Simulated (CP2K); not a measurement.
## CoSi2: 6 runs along one coordinate

System: CoSi2 (3 atoms in the cell).
Method: Kohn-Sham DFT of a periodic cell, LDA, GTH-PADE with UZH-TZVP basis, spin-polarised (CP2K 2026.2).

The 6 runs differ only in the geometry, by an even scaling of the cell at fixed fractional positions. The structure derives from an entry of the Crystallography Open Database.

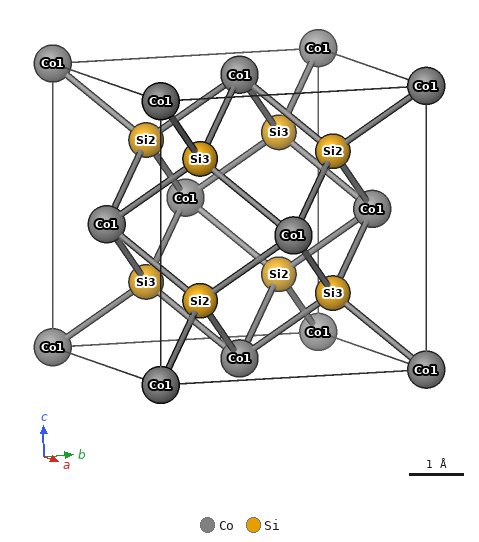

Figure 1. The structure of run 4 (ball-and-stick view of the cell 4 times as large as that of the calculation, set on its symmetry axes, seen slightly off an axis; atoms are numbered from 1 in the order of the input). An atom can appear more than once, as a periodic image.

**Input of run 4**
```
&GLOBAL
  PROJECT cosi2_eos
  RUN_TYPE ENERGY_FORCE
  PRINT_LEVEL LOW
&END GLOBAL
&FORCE_EVAL
  METHOD QS
  STRESS_TENSOR ANALYTICAL
  &DFT
    BASIS_SET_FILE_NAME BASIS_MOLOPT_UZH
    POTENTIAL_FILE_NAME GTH_POTENTIALS
    UKS T
    MULTIPLICITY 4
    WFN_RESTART_FILE_NAME previous-RESTART.kp
    &MGRID
      CUTOFF 850
      REL_CUTOFF 60
      NGRIDS 4
    &END MGRID
    &QS
      METHOD GPW
      EPS_DEFAULT 1.0E-9
    &END QS
    &KPOINTS
      SCHEME MONKHORST-PACK 9 9 9
      GAMMA_CENTERED T
      SYMMETRY T
      SYMMETRY_BACKEND SPGLIB
    &END KPOINTS
    &SCF
      SCF_GUESS RESTART
      EPS_SCF 1.0E-6
      MAX_SCF 150
      ADDED_MOS 15 18
      CHOLESKY OFF
      EPS_EIGVAL 1.0E-7
      &DIAGONALIZATION ON
        ALGORITHM STANDARD
      &END DIAGONALIZATION
      &MIXING ON
        METHOD PULAY_MIXING
        ALPHA 0.4
        BETA 1.5
        NBUFFER 6
      &END MIXING
      &SMEAR ON
        METHOD FERMI_DIRAC
        ELECTRONIC_TEMPERATURE 580.23
      &END SMEAR
    &END SCF
    &XC
      &XC_FUNCTIONAL
        &LDA_X
        &END LDA_X
        &LDA_C_PW
        &END LDA_C_PW
      &END XC_FUNCTIONAL
    &END XC
    &PRINT
      &KPOINTS ON
      &END KPOINTS
      &MULLIKEN ON
      &END MULLIKEN
      &MO ON
        ENERGIES T
        OCCUPATION_NUMBERS T
        &EACH
          QS_SCF 0
        &END EACH
        ADD_LAST NUMERIC
      &END MO
    &END PRINT
  &END DFT
  &SUBSYS
    &CELL
      A 3.8123458690 0.0000000000 0.0000000000
      B 1.9061729345 3.3015883706 0.0000000000
      C 1.9061729345 1.1005294569 3.1127673674
      PERIODIC XYZ
    &END CELL
    &COORD
      SCALED
      Co  0.0000000000 0.0000000000 0.0000000000
      Si  0.7500000000 0.7500000000 0.7500000000
      Si  0.2500000000 0.2500000000 0.2500000000
    &END COORD
    &KIND Co
      BASIS_SET TZVP-MOLOPT-PBE-GTH-q17
      POTENTIAL GTH-PADE-q17
      MAGNETIZATION 2.0
    &END KIND
    &KIND Si
      BASIS_SET TZVP-MOLOPT-PBE-GTH-q4
      POTENTIAL GTH-PADE-q4
    &END KIND
    &PRINT
      &ATOMIC_COORDINATES ON
      &END ATOMIC_COORDINATES
      &CELL ON
      &END CELL
    &END PRINT
  &END SUBSYS
  &PRINT
    &FORCES ON
    &END FORCES
    &STRESS_TENSOR ON
    &END STRESS_TENSOR
  &END PRINT
&END FORCE_EVAL
```

Command:
```bash
OMP_NUM_THREADS=1 cp2k.psmp -i cosi2_eos.inp -o cosi2_eos.out
```

Run 3 differs from it as follows:
```diff
-      A 3.8123458690 0.0000000000 0.0000000000
-      B 1.9061729345 3.3015883706 0.0000000000
-      C 1.9061729345 1.1005294569 3.1127673674
+      A 3.7618452755 0.0000000000 0.0000000000
+      B 1.8809226377 3.2578535737 0.0000000000
+      C 1.8809226377 1.0859511913 3.0715338054
```

**Results, with one run withheld**

| run | volume per atom (Å³) | free energy per atom, from the lowest run given (meV) | pressure (GPa) |
| --- | --- | --- | --- |
| 1 | 12.036 | 0.00 | 1.90 |
| 2 | 12.292 | 0.46 | −2.40 |
| 3 | 12.548 | ? | ? |
| 4 | 13.060 | 38.03 | −12.67 |
| 5 | 13.316 | 60.48 | −15.36 |
| 6 | 13.572 | 86.93 | −17.71 |

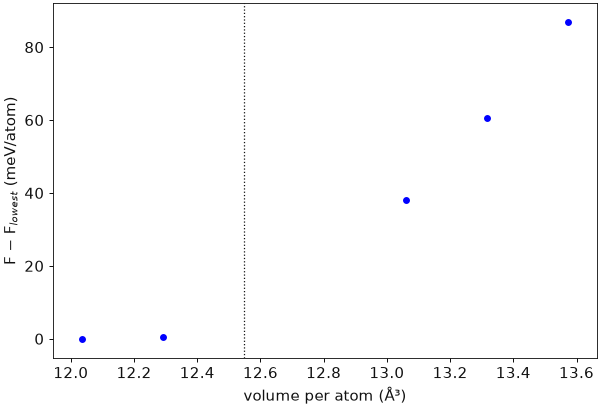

Figure 2. Free energy per atom of the runs given; the dotted line marks run 3.

Fit the runs given and predict run 3.

A cubic polynomial in V^(−2/3) (the Birch–Murnaghan form), fitted to the 5 runs given, misses them by at most 0.01 meV per atom. With x = V^(−2/3) − 0.18245 Å⁻², it reads F = 21.863 − 6577.7 x + 4.7458e+05 x² + 8.5795e+05 x³ (meV per atom). At run 3 it gives 7.42 meV per atom, and the run itself gives 7.41. The slope of the fit gives a pressure −dF/dV of −6.24 GPa there, and the run prints −6.23 GPa. The fit has its minimum at 12.146 Å³ per atom, where V d²F/dV² gives 207 GPa: the bulk modulus at this level, since symmetry fixes the shape and the positions.

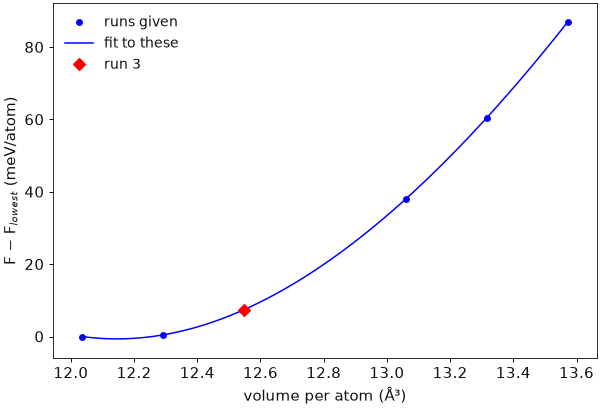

Figure 3. The fit and the withheld run.

**Some lines of the output (run 3)**
```
[...]
 CELL| Volume [angstrom^3]:                                            37.643309
 CELL_REF| Volume [angstrom^3]:                                        37.643309
                        Smear method:                                FERMI_DIRAC
  Step     Update method      Time    Convergence         Total energy    Change
  Fermi energy:                                                 0.38624053781682
  Total energy:                                              -153.37117622666446
  Total energy (extrapolated to T->0):                       -153.37098562010226
 MO| E(Fermi):            0.386241 a.u.         10.510140 eV
 MO| Band gap:            0.001282 a.u.          0.034882 eV
 MO| Band gap:            0.014227 a.u.          0.387131 eV
 MO| Band gap:            0.027955 a.u.          0.760694 eV
```

Time and hardware: 6 timed runs behind this (LDA single point; inputs of 3 atoms) took 99 s to 2 min of wall time each (median 1.7 min), on one thread of Arm Neoverse V2. The hosts were shared with other jobs.
